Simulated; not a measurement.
# SiH₃+ (singlet): PBE, r2SCAN, PBE0, B3LYP, CAM-B3LYP, wB97M-V, B2PLYP, RPA-PBE over vertical gaps between states and displaced geometries, cc-pVDZ

How well do these functionals follow the top wave-function level for SiH₃+ (singlet) over vertical gaps between states and displaced geometries?

Program: an electronic-structure code, Gaussian basis. Level of theory: cc-pVDZ, all electrons in the functionals, frozen cores in the correlation of double hybrids and RPA. These are calculated values, not measurements.

To be run: PBE, r2SCAN, PBE0, B3LYP, CAM-B3LYP, wB97M-V, B2PLYP, RPA-PBE, at charge 1, singlet; charge 1, triplet; displaced geometry v1; displaced geometry v2 (not every functional at every point).

19 further runs of the same task are left out: 5 for a known fault of the program, 8 that didn't finish, 6 set aside as unsound or not needed.

## Step 1: The geometry

The geometry is a PBE0/def2-TZVP stationary point (not a proven minimum).

4 atoms, charge 1, spin multiplicity 1.

Atoms are counted from 1 here; the program's logs count them from 0.

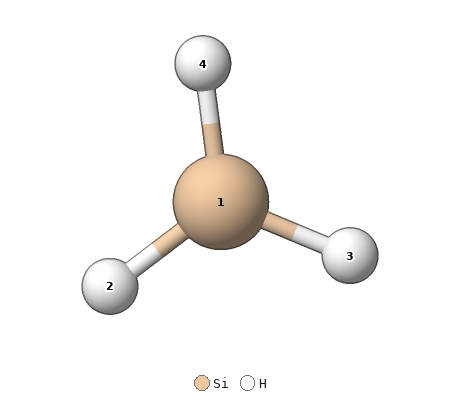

The geometry (silicon light orange, hydrogen white); atoms are numbered from 1 in the order of the file.

No dispersion term is added; wB97M-V holds VV10 nonlocal correlation. B3LYP takes the VWN-RPA correlation.

The geometry shown and the zero of energy belong to the point charge 1, singlet. The yardstick, FCI, and other wave-function levels (R restricted, U unrestricted, valence and pair active spaces) come from earlier runs.

## Step 2: PBE, charge 1, singlet

in.yaml reads:

```yaml
crystal:
  periodic: [false, false, false]
  atoms:
    - {symbol: Si, position_ang: [0.000000, 0.000000, 0.000000]}
    - {symbol: H, position_ang: [1.471943, 0.014227, -0.000096]}
    - {symbol: H, position_ang: [-0.748293, 1.267623, -0.002905]}
    - {symbol: H, position_ang: [-0.723650, -1.281850, 0.003001]}
basis:
  gaussian: {orbitals: cc-pVDZ}
total_charge: 1
hamiltonian: {xc: {name: PBE}}
output: {orbitals: {seedname: orbitals}}
```

On the command line:

```console
$ dft run in.yaml --threads 1 --pin off --events-out ev --progress --plain --max-ram 2393MiB
```

Log:

```text
Functional definition: PBE
  name "PBE"
  cite "Perdew, Burke & Ernzerhof, Phys. Rev. Lett. 77, 3865 (1996) doi:10.1103/PhysRevLett.77.3865"
  parent pbe
  parameter kappa = 0.804
  parameter beta = 0.06672455060314922
  exchange = pbe_x(kappa = kappa, mu = beta*pi^2/3)
  correlation = pbe_c(beta = beta)
412 factors; their error is unknown
mean field evaluation 1: about -7911.3986 eV, gradient 1.2e1 eV
mean field evaluation 2: about -7911.9940 eV, gradient 3.2e0 eV
mean field evaluation 4: about -7912.0398 eV, gradient 1.6e-1 eV
mean field evaluation 8: about -7912.0324 eV, gradient 2.5e-3 eV
mean field -7912.03237439 eV, -290.7618267908 hartree, gradient 1.1e-6 eV, S^2 0.000000; 0 other end points of the search recorded, 0 dependent functions left out
reference -7912.03240147 eV, -290.7618277857 hartree; 8, 8 occupied and 25, 25 virtual orbitals, 412 factors
Total energy: -7912.03240147 eV, -290.7618277857 hartree
```

Run time: 0.4 s. Hardware: 1 thread of Arm Neoverse V1, shared host.

## Step 3: PBE, charge 1, triplet

Changes to in.yaml since step 2:

```diff
@@ -10,2 +10,3 @@
 total_charge: 1
+magnetization: {spin_polarized: true, initial_magnetization: 2}
 hamiltonian: {xc: {name: PBE}}
```

The command is unchanged.

Log, cut to the lines that bear on the results:

```text
Functional definition: PBE
  name "PBE"
  cite "Perdew, Burke & Ernzerhof, Phys. Rev. Lett. 77, 3865 (1996) doi:10.1103/PhysRevLett.77.3865"
  parent pbe
[...]
412 factors; their error is unknown
[...]
mean field -7907.30679073 eV, -290.5881647943 hartree, gradient 1.8e-5 eV, S^2 2.002878; 5 other end points of the search recorded, 0 dependent functions left out
reference -7907.30682177 eV, -290.5881659349 hartree; 9, 7 occupied and 24, 26 virtual orbitals, 412 factors
Total energy: -7907.30682177 eV, -290.5881659349 hartree
```

Wall time 2.2 s (1 thread of Arm Neoverse V1, shared host).

From the report: ⟨S²⟩ of the determinant 2.003 (pure triplet: 2.00).

From charge 1, singlet: +455.9 kJ/mol.

## Step 4: PBE, displaced geometry v1

in.yaml reads:

```yaml
crystal:
  periodic: [false, false, false]
  atoms:
    - {symbol: Si, position_ang: [0.000303, -0.000239, 0.002880]}
    - {symbol: H, position_ang: [1.471413, -0.002155, -0.008369]}
    - {symbol: H, position_ang: [-0.700859, 1.310551, -0.053792]}
    - {symbol: H, position_ang: [-0.778993, -1.301736, -0.018083]}
basis:
  gaussian: {orbitals: cc-pVDZ}
total_charge: 1
hamiltonian: {xc: {name: PBE}}
output: {orbitals: {seedname: orbitals}}
```

Same command.

Log, cut to the lines that bear on the results:

```text
Functional definition: PBE
  name "PBE"
  cite "Perdew, Burke & Ernzerhof, Phys. Rev. Lett. 77, 3865 (1996) doi:10.1103/PhysRevLett.77.3865"
  parent pbe
[...]
412 factors; their error is unknown
[...]
mean field -7912.03389429 eV, -290.7618826460 hartree, gradient 2.9e-5 eV, S^2 0.000000; 0 other end points of the search recorded, 0 dependent functions left out
reference -7912.03392140 eV, -290.7618836421 hartree; 8, 8 occupied and 25, 25 virtual orbitals, 412 factors
Total energy: -7912.03392140 eV, -290.7618836421 hartree
```

It took 0.42 s on 1 thread of Arm Neoverse V1, shared host.

From charge 1, singlet: -0.1 kJ/mol.

## Step 5: PBE, displaced geometry v2

in.yaml reads:

```yaml
crystal:
  periodic: [false, false, false]
  atoms:
    - {symbol: Si, position_ang: [0.008368, 0.003078, -0.001187]}
    - {symbol: H, position_ang: [1.315437, 0.025679, 0.010311]}
    - {symbol: H, position_ang: [-0.828179, 1.246651, -0.000678]}
    - {symbol: H, position_ang: [-0.720427, -1.358092, 0.023442]}
basis:
  gaussian: {orbitals: cc-pVDZ}
total_charge: 1
hamiltonian: {xc: {name: PBE}}
output: {orbitals: {seedname: orbitals}}
```

The command is unchanged.

Log, cut to the lines that bear on the results:

```text
Functional definition: PBE
  name "PBE"
  cite "Perdew, Burke & Ernzerhof, Phys. Rev. Lett. 77, 3865 (1996) doi:10.1103/PhysRevLett.77.3865"
  parent pbe
[...]
412 factors; their error is unknown
[...]
mean field -7911.60273490 eV, -290.7460378305 hartree, gradient 6.4e-5 eV, S^2 0.000000; 0 other end points of the search recorded, 0 dependent functions left out
reference -7911.60276159 eV, -290.7460388113 hartree; 8, 8 occupied and 25, 25 virtual orbitals, 412 factors
Total energy: -7911.60276159 eV, -290.7460388113 hartree
```

It took 0.33 s on 1 thread of Arm Neoverse V1, shared host.

From charge 1, singlet: +41.5 kJ/mol.

## Step 6: r2SCAN, charge 1, singlet

in.yaml reads:

```yaml
crystal:
  periodic: [false, false, false]
  atoms:
    - {symbol: Si, position_ang: [0.000000, 0.000000, 0.000000]}
    - {symbol: H, position_ang: [1.471943, 0.014227, -0.000096]}
    - {symbol: H, position_ang: [-0.748293, 1.267623, -0.002905]}
    - {symbol: H, position_ang: [-0.723650, -1.281850, 0.003001]}
basis:
  gaussian: {orbitals: cc-pVDZ}
total_charge: 1
hamiltonian: {xc: {name: r2SCAN}}
output: {forces: true}
```

Same command.

Log, cut to the lines that bear on the results:

```text
Functional definition: r2SCAN
  name "r2SCAN"
  cite "Furness, Kaplan, Ning, Perdew & Sun, J. Phys. Chem. Lett. 11, 8208 (2020) doi:10.1021/acs.jpclett.0c02405"
  cite "Furness, Kaplan, Ning, Perdew & Sun, J. Phys. Chem. Lett. 11, 9248 (2020) doi:10.1021/acs.jpclett.0c03077"
  parent r2scan
[...]
412 factors; their error is unknown
[...]
Total energy: -7915.48223654 eV, -290.8886068864 hartree
Atom 0 at     0.000000     0.000000     0.000000 Å, force     0.000003     0.000000    -0.000000 eV/Å
Atom 1 at     1.471943     0.014227    -0.000096 Å, force     0.187606     0.001813    -0.000012 eV/Å
Atom 2 at    -0.748293     1.267623    -0.002905 Å, force    -0.095375     0.161536    -0.000370 eV/Å
Atom 3 at    -0.723650    -1.281850     0.003001 Å, force    -0.092235    -0.163350     0.000382 eV/Å
Dipole moment:    -0.000001    -0.000000     0.000000 e Å
```

Wall time 1.1 s (1 thread of Arm Neoverse V1, shared host).

## Step 7: r2SCAN, charge 1, triplet

Changes to in.yaml since step 6:

```diff
@@ -10,3 +10,3 @@
 total_charge: 1
+magnetization: {spin_polarized: true, initial_magnetization: 2}
 hamiltonian: {xc: {name: r2SCAN}}
-output: {forces: true}
```

The command is unchanged.

Log, cut to the lines that bear on the results:

```text
Functional definition: r2SCAN
  name "r2SCAN"
  cite "Furness, Kaplan, Ning, Perdew & Sun, J. Phys. Chem. Lett. 11, 8208 (2020) doi:10.1021/acs.jpclett.0c02405"
  cite "Furness, Kaplan, Ning, Perdew & Sun, J. Phys. Chem. Lett. 11, 9248 (2020) doi:10.1021/acs.jpclett.0c03077"
  parent r2scan
[...]
412 factors; their error is unknown
[...]
mean field -7910.74251924 eV, -290.7144254881 hartree, gradient 7.9e-6 eV, S^2 2.007040; 5 other end points of the search recorded, 0 dependent functions left out
reference -7910.74252918 eV, -290.7144258536 hartree; 9, 7 occupied and 24, 26 virtual orbitals, 412 factors
Total energy: -7910.74252918 eV, -290.7144258536 hartree
```

Wall time 5.5 s (1 thread of Arm Neoverse V1, shared host).

From the report: ⟨S²⟩ of the determinant 2.007 (pure triplet: 2.00).

From charge 1, singlet: +457.3 kJ/mol.

## Step 8: r2SCAN, displaced geometry v1

in.yaml reads:

```yaml
crystal:
  periodic: [false, false, false]
  atoms:
    - {symbol: Si, position_ang: [0.000303, -0.000239, 0.002880]}
    - {symbol: H, position_ang: [1.471413, -0.002155, -0.008369]}
    - {symbol: H, position_ang: [-0.700859, 1.310551, -0.053792]}
    - {symbol: H, position_ang: [-0.778993, -1.301736, -0.018083]}
basis:
  gaussian: {orbitals: cc-pVDZ}
total_charge: 1
hamiltonian: {xc: {name: r2SCAN}}
```

Same command.

Log, cut to the lines that bear on the results:

```text
Functional definition: r2SCAN
  name "r2SCAN"
  cite "Furness, Kaplan, Ning, Perdew & Sun, J. Phys. Chem. Lett. 11, 8208 (2020) doi:10.1021/acs.jpclett.0c02405"
  cite "Furness, Kaplan, Ning, Perdew & Sun, J. Phys. Chem. Lett. 11, 9248 (2020) doi:10.1021/acs.jpclett.0c03077"
  parent r2scan
[...]
412 factors; their error is unknown
[...]
mean field -7915.46738435 eV, -290.8880610783 hartree, gradient 3.0e-5 eV, S^2 0.000000; 0 other end points of the search recorded, 0 dependent functions left out
reference -7915.46739244 eV, -290.8880613757 hartree; 8, 8 occupied and 25, 25 virtual orbitals, 412 factors
Total energy: -7915.46739244 eV, -290.8880613757 hartree
```

Run time: 0.91 s. Hardware: 1 thread of Arm Neoverse V1, shared host.

From charge 1, singlet: +1.4 kJ/mol.

## Step 9: r2SCAN, displaced geometry v2

in.yaml reads:

```yaml
crystal:
  periodic: [false, false, false]
  atoms:
    - {symbol: Si, position_ang: [0.008368, 0.003078, -0.001187]}
    - {symbol: H, position_ang: [1.315437, 0.025679, 0.010311]}
    - {symbol: H, position_ang: [-0.828179, 1.246651, -0.000678]}
    - {symbol: H, position_ang: [-0.720427, -1.358092, 0.023442]}
basis:
  gaussian: {orbitals: cc-pVDZ}
total_charge: 1
hamiltonian: {xc: {name: r2SCAN}}
```

Same command.

Log, cut to the lines that bear on the results:

```text
Functional definition: r2SCAN
  name "r2SCAN"
  cite "Furness, Kaplan, Ning, Perdew & Sun, J. Phys. Chem. Lett. 11, 8208 (2020) doi:10.1021/acs.jpclett.0c02405"
  cite "Furness, Kaplan, Ning, Perdew & Sun, J. Phys. Chem. Lett. 11, 9248 (2020) doi:10.1021/acs.jpclett.0c03077"
  parent r2scan
[...]
412 factors; their error is unknown
[...]
mean field -7915.06844618 eV, -290.8734003711 hartree, gradient 3.9e-5 eV, S^2 0.000000; 0 other end points of the search recorded, 0 dependent functions left out
reference -7915.06845432 eV, -290.8734006701 hartree; 8, 8 occupied and 25, 25 virtual orbitals, 412 factors
Total energy: -7915.06845432 eV, -290.8734006701 hartree
```

Run time: 0.91 s. Hardware: 1 thread of Arm Neoverse V1, shared host.

From charge 1, singlet: +39.9 kJ/mol.

## Step 10: PBE0, charge 1, singlet

in.yaml reads:

```yaml
crystal:
  periodic: [false, false, false]
  atoms:
    - {symbol: Si, position_ang: [0.000000, 0.000000, 0.000000]}
    - {symbol: H, position_ang: [1.471943, 0.014227, -0.000096]}
    - {symbol: H, position_ang: [-0.748293, 1.267623, -0.002905]}
    - {symbol: H, position_ang: [-0.723650, -1.281850, 0.003001]}
basis:
  gaussian: {orbitals: cc-pVDZ}
total_charge: 1
hamiltonian: {xc: {name: PBE0}}
output: {forces: true, orbitals: {seedname: orbitals}}
```

Same command.

Log, cut to the lines that bear on the results:

```text
Functional definition: PBE0
  name "PBE0"
  cite "Adamo & Barone, J. Chem. Phys. 110, 6158 (1999) doi:10.1063/1.478522"
  cite "Perdew, Burke & Ernzerhof, Phys. Rev. Lett. 77, 3865 (1996) doi:10.1103/PhysRevLett.77.3865"
  parent pbe
[...]
311 factors; integrals over basis functions are off by at most 1.2e-3 eV
[...]
Total energy: -7912.95663815 eV, -290.7957928575 hartree
Atom 0 at     0.000000     0.000000     0.000000 Å, force     0.000016     0.000000    -0.000000 eV/Å
Atom 1 at     1.471943     0.014227    -0.000096 Å, force     0.235798     0.002279    -0.000015 eV/Å
Atom 2 at    -0.748293     1.267623    -0.002905 Å, force    -0.119881     0.203050    -0.000465 eV/Å
Atom 3 at    -0.723650    -1.281850     0.003001 Å, force    -0.115933    -0.205330     0.000481 eV/Å
Dipole moment:     0.000002     0.000000    -0.000000 e Å
```

Run time: 0.49 s. Hardware: 1 thread of Arm Neoverse V1, shared host.

## Step 11: PBE0, charge 1, triplet

Changes to in.yaml since step 10:

```diff
@@ -10,3 +10,4 @@
 total_charge: 1
+magnetization: {spin_polarized: true, initial_magnetization: 2}
 hamiltonian: {xc: {name: PBE0}}
-output: {forces: true, orbitals: {seedname: orbitals}}
+output: {orbitals: {seedname: orbitals}}
```

The command is unchanged.

Log, cut to the lines that bear on the results:

```text
Functional definition: PBE0
  name "PBE0"
  cite "Adamo & Barone, J. Chem. Phys. 110, 6158 (1999) doi:10.1063/1.478522"
  cite "Perdew, Burke & Ernzerhof, Phys. Rev. Lett. 77, 3865 (1996) doi:10.1103/PhysRevLett.77.3865"
  parent pbe
[...]
311 factors; integrals over basis functions are off by at most 1.2e-3 eV
[...]
mean field -7907.99768509 eV, -290.6135546938 hartree, gradient 2.5e-6 eV, S^2 2.004412; 1 other end points of the search recorded, 0 dependent functions left out
reference -7907.99770832 eV, -290.6135555474 hartree; 9, 7 occupied and 24, 26 virtual orbitals, 311 factors
Total energy: -7907.99770832 eV, -290.6135555474 hartree
```

It took 1.4 s on 1 thread of Arm Neoverse V1, shared host.

From the report: ⟨S²⟩ of the determinant 2.004 (pure triplet: 2.00).

From charge 1, singlet: +478.5 kJ/mol.

## Step 12: PBE0, displaced geometry v1

in.yaml reads:

```yaml
crystal:
  periodic: [false, false, false]
  atoms:
    - {symbol: Si, position_ang: [0.000303, -0.000239, 0.002880]}
    - {symbol: H, position_ang: [1.471413, -0.002155, -0.008369]}
    - {symbol: H, position_ang: [-0.700859, 1.310551, -0.053792]}
    - {symbol: H, position_ang: [-0.778993, -1.301736, -0.018083]}
basis:
  gaussian: {orbitals: cc-pVDZ}
total_charge: 1
hamiltonian: {xc: {name: PBE0}}
output: {orbitals: {seedname: orbitals}}
```

Same command.

Log, cut to the lines that bear on the results:

```text
Functional definition: PBE0
  name "PBE0"
  cite "Adamo & Barone, J. Chem. Phys. 110, 6158 (1999) doi:10.1063/1.478522"
  cite "Perdew, Burke & Ernzerhof, Phys. Rev. Lett. 77, 3865 (1996) doi:10.1103/PhysRevLett.77.3865"
  parent pbe
[...]
312 factors; integrals over basis functions are off by at most 1.2e-3 eV
[...]
mean field -7912.94432908 eV, -290.7953405073 hartree, gradient 1.4e-5 eV, S^2 0.000000; 0 other end points of the search recorded, 0 dependent functions left out
reference -7912.94434934 eV, -290.7953412520 hartree; 8, 8 occupied and 25, 25 virtual orbitals, 312 factors
Total energy: -7912.94434934 eV, -290.7953412520 hartree
```

Wall time 0.52 s (1 thread of Arm Neoverse V1, shared host).

From charge 1, singlet: +1.2 kJ/mol.

(Part 1 of 3 ends here.)
